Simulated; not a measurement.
# Exchange in KMnF₃, computed in two ways

KMnF₃, cubic, space group Pm3̄m (No. 221), with a = 4.189 Å. Both sets of couplings belong to the same antiferromagnetic state, computed with LDA+U (a plane-wave cutoff of 420 eV and 3 × 6 × 6 k-points for the magnetic cell of 10 atoms), with U = 4 eV on Mn d. One comes from small turns of the moments, whose directions were held while everything else could respond; the other from the magnetic force theorem: the moments turn rigidly by small angles and nothing else responds. Energies follow E = −Σ J(ij) e(i)·e(j) with each pair counted twice, so J > 0 favours parallel moments.

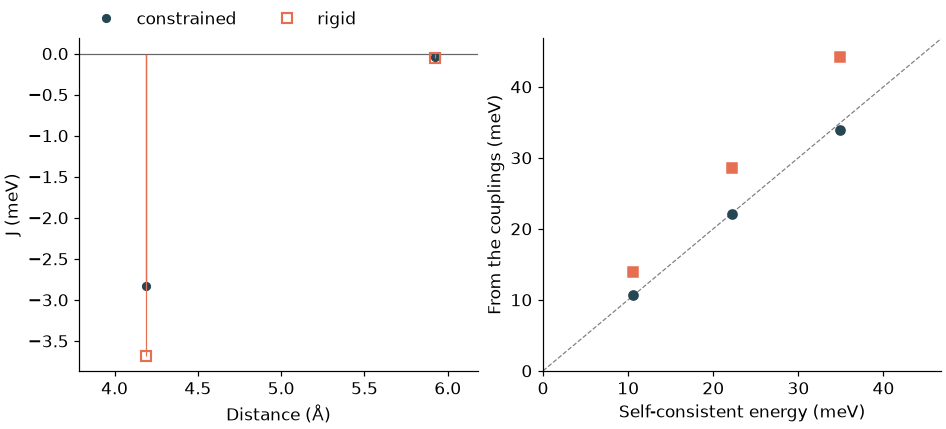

At 4.19 Å, where coupling is strongest, J is −2.83 meV with constrained and −3.68 meV with rigid moments. The second plot sets the energies of three other collinear orders, as the couplings predict them, against self-consistent runs (all per magnetic atom and from this state). The constrained set is off by 0.97 meV at most, the rigid one by 9.21 meV, and the constrained set is closer for every order. Rigid moments are the cheaper approximation; they can miss the size of a coupling and at times its sign. In experiment too, the crystal is an antiferromagnet.

Measured cost of the runs behind these results (LDA+U, spin-polarised, KMnF3, cutoff 420 eV), all on 4 threads of Arm Neoverse V2, shared host:

| run | atoms | k-mesh | runs | wall time |
| --- | --- | --- | --- | --- |
| SCF | 5 | 6×6×6 | 1 | 2.5 s |
| SCF | 10 | 6×3×6 | 1 | 4.7 s |
| SCF | 10 | 6×6×3 | 1 | 3.8 s |
| SCF, exchange couplings and bands, from a saved state | 10 | 3×6×6 | 2 | 21 s to 2.1 min each |

Each time is that of one step. Some steps read the files of earlier runs, which need not all be listed here.
